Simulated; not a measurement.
# C₂H₃ClFGa: one molecule under many settings

How do the results and run time of C₂H₃ClFGa respond when the settings are drawn wide?

Computed with an electronic-structure code, Gaussian basis. Level: the settings change from run to run.

**1. The geometry**

The structure was relaxed beforehand with PBE0-D4 in a triple-zeta def2 set.

8 atoms, charge 0, spin multiplicity 1.

Atoms are counted from 1 here; the program's logs count them from 0.

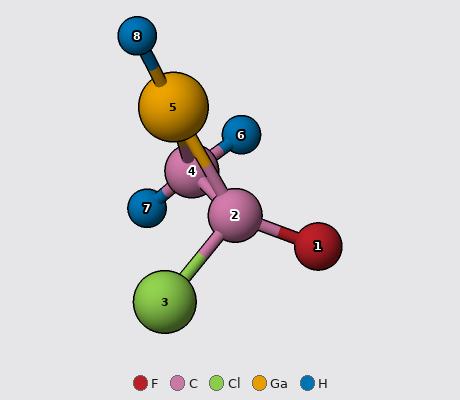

The structure; fluorine red, carbon pink, chlorine green, gallium amber, hydrogen blue; atoms are numbered from 1 in the order of the file.

Coordinates:

```mol
C2H3ClFGa
  3D, bonds by distance, orders not assigned

  8  8  0  0  0  0  0  0  0  0999 V2000
    1.1252    0.1951    1.7156 F   0  0
    0.6382   -0.1668    0.5076 C   0  0
    1.9831   -0.7139   -0.5506 Cl  0  0
   -0.2193    0.8438   -0.2380 C   0  0
   -0.9465   -0.9835   -0.2845 Ga  0  0
   -0.8162    1.4209    0.4744 H   0  0
    0.2256    1.4716   -1.0072 H   0  0
   -1.8980   -2.1245   -0.6730 H   0  0
  1  2  8  0
  2  3  8  0
  2  4  8  0
  4  5  8  0
  4  6  8  0
  4  7  8  0
  5  8  8  0
  2  5  8  0
M  END
```

**2. PBEsol/def2-mTZVPP**

This run has unrestricted orbitals, finite nuclei.

in.yaml reads:

```yaml
crystal:
  periodic: [false, false, false]
  atoms:
    - {symbol: F, position_ang: [1.125159, 0.195119, 1.715595]}
    - {symbol: C, position_ang: [0.638225, -0.166779, 0.507590]}
    - {symbol: Cl, position_ang: [1.983081, -0.713859, -0.550645]}
    - {symbol: C, position_ang: [-0.219314, 0.843818, -0.237971]}
    - {symbol: Ga, position_ang: [-0.946477, -0.983527, -0.284513]}
    - {symbol: H, position_ang: [-0.816177, 1.420934, 0.474358]}
    - {symbol: H, position_ang: [0.225639, 1.471650, -1.007218]}
    - {symbol: H, position_ang: [-1.898037, -2.124457, -0.672996]}
basis:
  gaussian: {orbitals: def2-mTZVPP, nuclear_model: gaussian}
magnetization: {spin_polarized: true, initial_magnetization: 0}
hamiltonian: {xc: {name: PBEsol}}
```

Run with:

```console
$ dft run in.yaml --threads 4 --pin off --events-out ev --progress --plain --max-ram 10444MiB
```

Output:

```text
Functional definition: PBEsol
  name "PBEsol"
  cite "Perdew et al., Phys. Rev. Lett. 100, 136406 (2008) doi:10.1103/PhysRevLett.100.136406"
  cite "Perdew, Burke & Ernzerhof, Phys. Rev. Lett. 77, 3865 (1996) doi:10.1103/PhysRevLett.77.3865"
  parent pbesol
  exchange = pbesol_x
  correlation = pbesol_c
1331 factors; their error is unknown
mean field evaluation 1: about -69634.2663 eV, gradient 5.6e1 eV
mean field evaluation 2: about -69537.2830 eV, gradient 1.3e2 eV
mean field evaluation 4: about -69645.7581 eV, gradient 1.7e1 eV
mean field evaluation 8: about -69647.0464 eV, gradient 2.2e-1 eV
mean field evaluation 16: about -69647.0185 eV, gradient 1.3e-3 eV
mean field -69647.01850567 eV, -2559.4807216388 hartree, gradient 1.5e-5 eV, S^2 0.000000; 0 other end points of the search recorded, 0 dependent functions left out
reference -69647.01854484 eV, -2559.4807230782 hartree; 36, 36 occupied and 104, 104 virtual orbitals, 1331 factors
Total energy: -69647.01854484 eV, -2559.4807230782 hartree
```

Run time: 1.1 s. Hardware: 4 threads of Intel Xeon Platinum 8488C, shared host.

⟨S²⟩ 0.000.

**3. revPBE/cc-pVTZ**

This run has high accuracy.

in.yaml: that of step 2 with these lines changed.

```diff
@@ -12,4 +12,5 @@
 basis:
-  gaussian: {orbitals: def2-mTZVPP, nuclear_model: gaussian}
-magnetization: {spin_polarized: true, initial_magnetization: 0}
-hamiltonian: {xc: {name: PBEsol}}
+  gaussian: {orbitals: cc-pVTZ}
+hamiltonian: {xc: {name: revPBE}}
+accuracy: high
+output: {forces: true}
```

The command is unchanged.

Output, cut to the lines that bear on the results:

```text
Functional definition: revPBE
  name "revPBE"
  cite "Zhang & Yang, Phys. Rev. Lett. 80, 890 (1998) doi:10.1103/PhysRevLett.80.890"
  cite "Perdew, Burke & Ernzerhof, Phys. Rev. Lett. 77, 3865 (1996) doi:10.1103/PhysRevLett.77.3865"
[...]
3607 factors; integrals over basis functions are off by at most 3.6e-9 eV
[...]
mean field -69733.85079335 eV, -2562.6717493537 hartree, gradient 5.0e-8 eV, S^2 0.000000; 0 other end points of the search recorded, 0 dependent functions left out
[...]
reference -69733.85079789 eV, -2562.6717495207 hartree; 36, 36 occupied and 173, 173 virtual orbitals, 3607 factors
Total energy: -69733.85079789 eV, -2562.6717495207 hartree
Atom 0 at     1.125159     0.195119     1.715595 Å, force     0.296951     0.233263     0.855641 eV/Å
Atom 1 at     0.638225    -0.166779     0.507590 Å, force    -0.245873    -0.085714    -0.034549 eV/Å
Atom 2 at     1.983081    -0.713859    -0.550645 Å, force     0.583923    -0.278031    -0.460428 eV/Å
Atom 3 at    -0.219314     0.843818    -0.237971 Å, force    -0.099027     0.324916    -0.171373 eV/Å
Atom 4 at    -0.946477    -0.983527    -0.284513 Å, force    -0.328213    -0.369221    -0.058908 eV/Å
Atom 5 at    -0.816177     1.420934     0.474358 Å, force    -0.140786     0.144289     0.135964 eV/Å
Atom 6 at     0.225639     1.471650    -1.007218 Å, force     0.075775     0.177589    -0.180110 eV/Å
Atom 7 at    -1.898037    -2.124457    -0.672996 Å, force    -0.142750    -0.147092    -0.086236 eV/Å
Dipole moment:    -0.529804    -0.055308    -0.137637 e Å
```

Wall time 7 s (4 threads of Intel Xeon Platinum 8488C, shared host); peak memory 1.1 GiB.

Largest force 0.935 eV/Å, dipole 2.64 D.

**4. CAM-B3LYP/6-31G***

in.yaml: that of step 3 with these lines changed.

```diff
@@ -12,5 +12,4 @@
 basis:
-  gaussian: {orbitals: cc-pVTZ}
-hamiltonian: {xc: {name: revPBE}}
-accuracy: high
+  gaussian: {orbitals: "6-31G*"}
+hamiltonian: {xc: {name: CAM-B3LYP}}
 output: {forces: true}
```

The command is unchanged.

Output, cut to the lines that bear on the results:

```text
Functional definition: CAM-B3LYP
  name "CAM-B3LYP"
  cite "Yanai, Tew & Handy, Chem. Phys. Lett. 393, 51 (2004) doi:10.1016/j.cplett.2004.06.011"
  cite "Iikura, Tsuneda, Yanai & Hirao, J. Chem. Phys. 115, 3540 (2001) doi:10.1063/1.1383587"
  cite "Becke, Phys. Rev. A 38, 3098 (1988) doi:10.1103/PhysRevA.38.3098"
  cite "Lee, Yang & Parr, Phys. Rev. B 37, 785 (1988) doi:10.1103/PhysRevB.37.785"
  cite "Vosko, Wilk & Nusair, Can. J. Phys. 58, 1200 (1980) doi:10.1139/p80-159"
[...]
  # Exact exchange under (alpha + beta erf(omega r))/r, Becke's under what is left of 1/r.
[...]
987 factors; integrals over basis functions are off by at most 8.4e-4 eV
280 factors; integrals over basis functions are off by at most 5.0e-6 eV
[...]
mean field -69731.52589462 eV, -2562.5863109015 hartree, gradient 4.8e-5 eV, S^2 0.000000; 0 other end points of the search recorded, 0 dependent functions left out
[...]
reference -69731.52601737 eV, -2562.5863154123 hartree; 36, 36 occupied and 69, 69 virtual orbitals, 987 factors
Total energy: -69731.52601737 eV, -2562.5863154123 hartree
Atom 0 at     1.125159     0.195119     1.715595 Å, force     0.016234    -0.012147     0.078495 eV/Å
Atom 1 at     0.638225    -0.166779     0.507590 Å, force    -0.202973     0.000844     0.165970 eV/Å
Atom 2 at     1.983081    -0.713859    -0.550645 Å, force     0.379931    -0.109355    -0.198341 eV/Å
Atom 3 at    -0.219314     0.843818    -0.237971 Å, force    -0.134307     0.046439    -0.044222 eV/Å
Atom 4 at    -0.946477    -0.983527    -0.284513 Å, force    -0.097930     0.002267     0.004828 eV/Å
Atom 5 at    -0.816177     1.420934     0.474358 Å, force     0.005217     0.045589     0.021119 eV/Å
Atom 6 at     0.225639     1.471650    -1.007218 Å, force     0.012202     0.027208    -0.042666 eV/Å
Atom 7 at    -1.898037    -2.124457    -0.672996 Å, force     0.021626    -0.000845     0.014816 eV/Å
Dipole moment:    -0.596482    -0.058528    -0.148828 e Å
```

Run time: 1.4 s. Hardware: 4 threads of Intel Xeon Platinum 8488C, shared host.

Largest force 0.442 eV/Å, dipole 2.97 D.

**5. PBE/def2-TZVP**

This run has unrestricted orbitals.

in.yaml: that of step 4 with these lines changed.

```diff
@@ -12,4 +12,4 @@
 basis:
-  gaussian: {orbitals: "6-31G*"}
-hamiltonian: {xc: {name: CAM-B3LYP}}
-output: {forces: true}
+  gaussian: {orbitals: def2-TZVP}
+magnetization: {spin_polarized: true, initial_magnetization: 0}
+hamiltonian: {xc: {name: PBE}}
```

Same command.

Output:

```text
Functional definition: PBE
  name "PBE"
  cite "Perdew, Burke & Ernzerhof, Phys. Rev. Lett. 77, 3865 (1996) doi:10.1103/PhysRevLett.77.3865"
  parent pbe
  parameter kappa = 0.804
  parameter beta = 0.06672455060314922
  exchange = pbe_x(kappa = kappa, mu = beta*pi^2/3)
  correlation = pbe_c(beta = beta)
1272 factors; their error is unknown
mean field evaluation 1: about -69708.0207 eV, gradient 5.8e1 eV
mean field evaluation 2: about -69604.1851 eV, gradient 1.3e2 eV
mean field evaluation 4: about -69720.8666 eV, gradient 1.8e1 eV
mean field evaluation 8: about -69722.3393 eV, gradient 2.4e-1 eV
mean field evaluation 16: about -69722.3094 eV, gradient 4.7e-3 eV
mean field -69722.30935632 eV, -2562.2476093661 hartree, gradient 3.5e-5 eV, S^2 0.000000; 0 other end points of the search recorded, 0 dependent functions left out
reference -69722.30939568 eV, -2562.2476108126 hartree; 36, 36 occupied and 160, 160 virtual orbitals, 1272 factors
Total energy: -69722.30939568 eV, -2562.2476108126 hartree
```

Run time: 1.6 s. Hardware: 4 threads of Intel Xeon Platinum 8488C, shared host.

⟨S²⟩ 0.000.

**6. SVWN5/def2-TZVP**

Options: high accuracy.

in.yaml: that of step 5 with these lines changed.

```diff
@@ -13,3 +13,3 @@
   gaussian: {orbitals: def2-TZVP}
-magnetization: {spin_polarized: true, initial_magnetization: 0}
-hamiltonian: {xc: {name: PBE}}
+hamiltonian: {xc: {name: SVWN5}}
+accuracy: high
```

The command is unchanged.

Output:

```text
Functional definition: SVWN5
  name "SVWN5"
  cite "Dirac, Proc. Camb. Phil. Soc. 26, 376 (1930) doi:10.1017/S0305004100016108"
  cite "Slater, Phys. Rev. 81, 385 (1951) doi:10.1103/PhysRev.81.385"
  cite "Vosko, Wilk & Nusair, Can. J. Phys. 58, 1200 (1980) doi:10.1139/p80-159"
  exchange = slater_x
  correlation = vwn5_c
3389 factors; integrals over basis functions are off by at most 4.7e-9 eV
mean field evaluation 1: about -69566.8392 eV, gradient 8.6e1 eV
mean field evaluation 2: about -69457.3092 eV, gradient 1.9e2 eV
mean field evaluation 4: about -69580.2406 eV, gradient 2.7e1 eV
mean field evaluation 8: about -69581.8970 eV, gradient 9.4e-1 eV
mean field evaluation 16: about -69581.8900 eV, gradient 1.0e-3 eV
mean field -69581.88997377 eV, -2557.0872922370 hartree, gradient 6.7e-8 eV, S^2 0.000000; 0 other end points of the search recorded, 0 dependent functions left out
reference -69581.88997710 eV, -2557.0872923594 hartree; 36, 36 occupied and 160, 160 virtual orbitals, 3389 factors
Total energy: -69581.88997710 eV, -2557.0872923594 hartree
```

Run time: 3.2 s. Hardware: 4 threads of Intel Xeon Platinum 8488C, shared host; peak memory 0.91 GiB.

**7. SVWN5/cc-pVTZ**

This run has atoms shaken by 0.15 Å, density fitting with def2-universal-jkfit, high accuracy.

in.yaml reads:

```yaml
crystal:
  periodic: [false, false, false]
  atoms:
    - {symbol: F, position_ang: [0.890350, -0.015055, 1.561656]}
    - {symbol: C, position_ang: [0.685289, -0.307988, 0.312536]}
    - {symbol: Cl, position_ang: [2.109667, -0.758473, -0.838659]}
    - {symbol: C, position_ang: [-0.010600, 0.621050, 0.001522]}
    - {symbol: Ga, position_ang: [-0.939358, -1.136435, -0.184759]}
    - {symbol: H, position_ang: [-1.089524, 1.641599, 0.373732]}
    - {symbol: H, position_ang: [0.207890, 1.516932, -1.034500]}
    - {symbol: H, position_ang: [-1.755241, -1.922669, -0.655247]}
basis:
  gaussian: {orbitals: cc-pVTZ, fitting: {mean_field: def2-universal-jkfit}}
hamiltonian: {xc: {name: SVWN5}}
accuracy: high
output: {forces: true}
```

Same command.

Output, cut to the lines that bear on the results:

```text
Functional definition: SVWN5
  name "SVWN5"
  cite "Dirac, Proc. Camb. Phil. Soc. 26, 376 (1930) doi:10.1017/S0305004100016108"
  cite "Slater, Phys. Rev. 81, 385 (1951) doi:10.1103/PhysRev.81.385"
  cite "Vosko, Wilk & Nusair, Can. J. Phys. 58, 1200 (1980) doi:10.1139/p80-159"
[...]
675 factors; integrals over basis functions are off by at most 1.2e0 eV
[...]
mean field -69575.70488152 eV, -2556.8599942892 hartree, gradient 7.2e-8 eV, S^2 0.000000; 1 other end points of the search recorded, 0 dependent functions left out
[...]
reference -69575.70488522 eV, -2556.8599944252 hartree; 36, 36 occupied and 173, 173 virtual orbitals, 675 factors
Total energy: -69575.70488522 eV, -2556.8599944252 hartree
Atom 0 at     0.890350    -0.015055     1.561656 Å, force     3.424261    -1.302304     5.803236 eV/Å
Atom 1 at     0.685289    -0.307988     0.312536 Å, force     7.582510   -11.142506     3.282475 eV/Å
Atom 2 at     2.109667    -0.758473    -0.838659 Å, force    -0.483618     0.365543     0.753385 eV/Å
Atom 3 at    -0.010600     0.621050     0.001522 Å, force   -13.539085    18.465652   -12.131759 eV/Å
Atom 4 at    -0.939358    -1.136435    -0.184759 Å, force     6.257705     5.276531     2.431341 eV/Å
Atom 5 at    -1.089524     1.641599     0.373732 Å, force     3.243729    -3.252584     0.357472 eV/Å
Atom 6 at     0.207890     1.516932    -1.034500 Å, force    -0.266496    -2.950246     2.637252 eV/Å
Atom 7 at    -1.755241    -1.922669    -0.655247 Å, force    -6.219007    -5.460086    -3.133401 eV/Å
Dipole moment:    -0.682620     0.046838    -0.059550 e Å
```

It took 1.4 s on 4 threads of Intel Xeon Platinum 8488C, shared host.

Largest force 25.913 eV/Å, dipole 3.30 D.

**8. B2PLYP/6-31G**

Set apart from the defaults: charge -1, multiplicity 2, atoms shaken by 0.08 Å.

in.yaml reads:

```yaml
crystal:
  periodic: [false, false, false]
  atoms:
    - {symbol: F, position_ang: [1.194291, 0.250967, 1.701784]}
    - {symbol: C, position_ang: [0.684488, -0.253569, 0.569384]}
    - {symbol: Cl, position_ang: [1.969324, -0.710231, -0.711666]}
    - {symbol: C, position_ang: [-0.370628, 0.736671, -0.263974]}
    - {symbol: Ga, position_ang: [-1.028098, -1.028564, -0.246023]}
    - {symbol: H, position_ang: [-0.906756, 1.389076, 0.426502]}
    - {symbol: H, position_ang: [0.204849, 1.363794, -1.059214]}
    - {symbol: H, position_ang: [-1.869913, -2.123284, -0.845790]}
basis:
  gaussian: {orbitals: 6-31G}
total_charge: -1
magnetization: {spin_polarized: true, initial_magnetization: 1}
hamiltonian: {xc: {name: B2PLYP}}
```

Launched as before.

Output, cut to the lines that bear on the results:

```text
Functional definition: B2PLYP
  name "B2PLYP"
  cite "Grimme, J. Chem. Phys. 124, 034108 (2006) doi:10.1063/1.2148954"
  cite "Becke, Phys. Rev. A 38, 3098 (1988) doi:10.1103/PhysRevA.38.3098"
  cite "Lee, Yang & Parr, Phys. Rev. B 37, 785 (1988) doi:10.1103/PhysRevB.37.785"
[...]
816 factors; integrals over basis functions are off by at most 5.4e-4 eV
[...]
mean field -69700.56788457 eV, -2561.4486250163 hartree, gradient 5.7e-6 eV, S^2 0.753243; 0 other end points of the search recorded, 0 dependent functions left out
17 core orbitals not correlated: weight in the atoms' cores, before any rotation towards them, 1.000 or more for the frozen orbitals, at most 0.000 for the correlated occupied ones
reference -69700.56805374 eV, -2561.4486312329 hartree; 20, 19 occupied and 38, 39 virtual orbitals, 816 factors
second order -18.92745156 eV of doubles, -0.00000000 eV of singles
Total energy: -69705.67846566 eV, -2561.6364354070 hartree
```

Run time: 1.2 s. Hardware: 4 threads of Intel Xeon Platinum 8488C, shared host.

⟨S²⟩ 0.753.

**9. wB97X/def2-TZVP**

This run has atoms shaken by 0.08 Å.

in.yaml reads:

```yaml
crystal:
  periodic: [false, false, false]
  atoms:
    - {symbol: F, position_ang: [1.065787, 0.076788, 1.611569]}
    - {symbol: C, position_ang: [0.640531, 0.000207, 0.451587]}
    - {symbol: Cl, position_ang: [1.867551, -0.724647, -0.633435]}
    - {symbol: C, position_ang: [-0.369295, 0.852779, -0.269162]}
    - {symbol: Ga, position_ang: [-0.930739, -1.040379, -0.278386]}
    - {symbol: H, position_ang: [-0.856962, 1.402817, 0.379692]}
    - {symbol: H, position_ang: [0.330652, 1.565951, -1.071617]}
    - {symbol: H, position_ang: [-2.001726, -2.150034, -0.634907]}
basis:
  gaussian: {orbitals: def2-TZVP}
hamiltonian: {xc: {name: wB97X}}
```

The command is unchanged.

Output, cut to the lines that bear on the results:

```text
Functional definition: wB97X
  name "wB97X"
  cite "Chai & Head-Gordon, J. Chem. Phys. 128, 084106 (2008) doi:10.1063/1.2834918"
  cite "Becke, J. Chem. Phys. 107, 8554 (1997) doi:10.1063/1.475007"
[...]
  # The coefficients of nought are those of the uniform gas.
[...]
      + exact_x_lr(omega)
[...]
      + integral(e_c_pw_opposite_spin*poly(b97_u_opposite, 1, cos1, cos2, cos3, cos4))
1314 factors; their error is unknown
288 factors; integrals over basis functions are off by at most 1.0e-5 eV
[...]
mean field -69738.93274228 eV, -2562.8585075322 hartree, gradient 6.4e-5 eV, S^2 0.000000; 0 other end points of the search recorded, 0 dependent functions left out
reference -69738.93271040 eV, -2562.8585063608 hartree; 36, 36 occupied and 160, 160 virtual orbitals, 1314 factors
Total energy: -69738.93271040 eV, -2562.8585063608 hartree
```

It took 3.2 s on 4 threads of Intel Xeon Platinum 8488C, shared host; peak memory 0.59 GiB.

**10. wB97/def2-TZVP**

This run has multiplicity 3, atoms shaken by 0.08 Å, the search for lower states set to light.

in.yaml reads:

```yaml
crystal:
  periodic: [false, false, false]
  atoms:
    - {symbol: F, position_ang: [1.122912, 0.187848, 1.729619]}
    - {symbol: C, position_ang: [0.607090, -0.276132, 0.507117]}
    - {symbol: Cl, position_ang: [2.044535, -0.558456, -0.572470]}
    - {symbol: C, position_ang: [-0.180954, 0.939488, -0.272122]}
    - {symbol: Ga, position_ang: [-0.846050, -0.967354, -0.285748]}
    - {symbol: H, position_ang: [-0.800634, 1.377611, 0.515094]}
    - {symbol: H, position_ang: [0.365470, 1.466697, -1.037573]}
    - {symbol: H, position_ang: [-2.023198, -2.120555, -0.675807]}
basis:
  gaussian: {orbitals: def2-TZVP}
magnetization: {spin_polarized: true, initial_magnetization: 2}
hamiltonian: {xc: {name: wB97}}
scf: {lower_state_search: light}
output: {forces: true}
```

Launched as before.

Output, cut to the lines that bear on the results:

```text
Functional definition: wB97
  name "wB97"
  cite "Chai & Head-Gordon, J. Chem. Phys. 128, 084106 (2008) doi:10.1063/1.2834918"
  cite "Becke, J. Chem. Phys. 107, 8554 (1997) doi:10.1063/1.475007"
[...]
  # The coefficients of nought are those of the uniform gas.
[...]
      + integral(e_c_pw_opposite_spin*poly(b97_u_opposite, 1, cos1, cos2, cos3, cos4))
1272 factors; their error is unknown
355 factors; integrals over basis functions are off by at most 2.3e-5 eV
[...]
mean field -69739.32552063 eV, -2562.8729418706 hartree, gradient 2.6e-5 eV, S^2 2.008180; 4 other end points of the search recorded, 0 dependent functions left out
[...]
reference -69739.32551538 eV, -2562.8729416775 hartree; 37, 35 occupied and 159, 161 virtual orbitals, 1272 factors
Total energy: -69739.32551538 eV, -2562.8729416775 hartree
Atom 0 at     1.122912     0.187848     1.729619 Å, force    -1.129685    -0.757319    -0.876177 eV/Å
Atom 1 at     0.607090    -0.276132     0.507117 Å, force     2.432002     3.910881    -1.230479 eV/Å
Atom 2 at     2.044535    -0.558456    -0.572470 Å, force     0.439453    -0.156829     0.620318 eV/Å
Atom 3 at    -0.180954     0.939488    -0.272122 Å, force     1.870021    -0.272669     3.568650 eV/Å
Atom 4 at    -0.846050    -0.967354    -0.285748 Å, force    -4.338456    -5.477438    -1.240722 eV/Å
Atom 5 at    -0.800634     1.377611     0.515094 Å, force    -0.059567     0.819702    -0.745395 eV/Å
Atom 6 at     0.365470     1.466697    -1.037573 Å, force    -0.416861     0.109500    -0.579954 eV/Å
Atom 7 at    -2.023198    -2.120555    -0.675807 Å, force     1.203093     1.824171     0.483760 eV/Å
Dipole moment:    -0.356078     0.404810    -0.166913 e Å
```

Run time: 13 s. Hardware: 4 threads of Intel Xeon Platinum 8488C, shared host; peak memory 0.89 GiB.

Largest force 7.097 eV/Å, dipole 2.71 D, ⟨S²⟩ 2.008.

**11. The runs in one table**

```
             level  charge  multiplicity  geometry  functions  energy (eV)   time
PBEsol/def2-mTZVPP       0             1   relaxed        140   -69647.019  1.1 s
    revPBE/cc-pVTZ       0             1   relaxed        209   -69733.851    7 s
  CAM-B3LYP/6-31G*       0             1   relaxed        105   -69731.526  1.4 s
     PBE/def2-TZVP       0             1   relaxed        196   -69722.309  1.6 s
   SVWN5/def2-TZVP       0             1   relaxed        196   -69581.890  3.2 s
     SVWN5/cc-pVTZ       0             1    shaken        209   -69575.705  1.4 s
      B2PLYP/6-31G      -1             2    shaken         75   -69705.678  1.2 s
   wB97X/def2-TZVP       0             1    shaken        196   -69738.933  3.2 s
    wB97/def2-TZVP       0             3    shaken        196   -69739.326   13 s
```

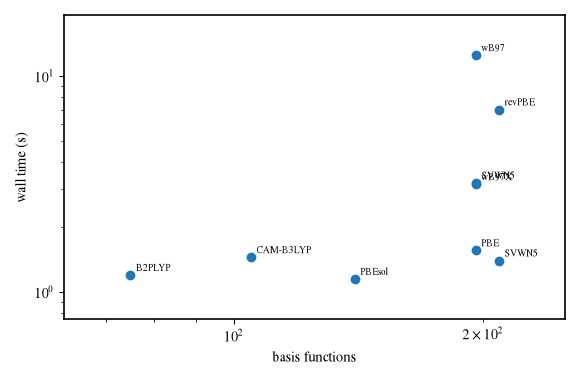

Wall time against the number of basis functions (shared host).

**12. Outcome**

| quantity | value |
| --- | --- |
| runs | 9 |
| quickest | PBEsol/def2-mTZVPP, 1.1 s |
| slowest | wB97/def2-TZVP, 13 s |
| spread of total energies, same state and geometry | 152.0 eV |
| dipole, same state and geometry | 2.64 to 2.97 D |

wB97/def2-TZVP took 11 times as long as PBEsol/def2-mTZVPP. The jobs differ in tasks and options as well as level. The totals spread over 152 eV; they can't be compared across methods or bases. At the PBE0-D4/def2-TZVP geometry and in the same state, the sound runs without point charges leave forces up to 0.94 eV/Å (revPBE/cc-pVTZ), against 25.9 eV/Å where the atoms were moved.
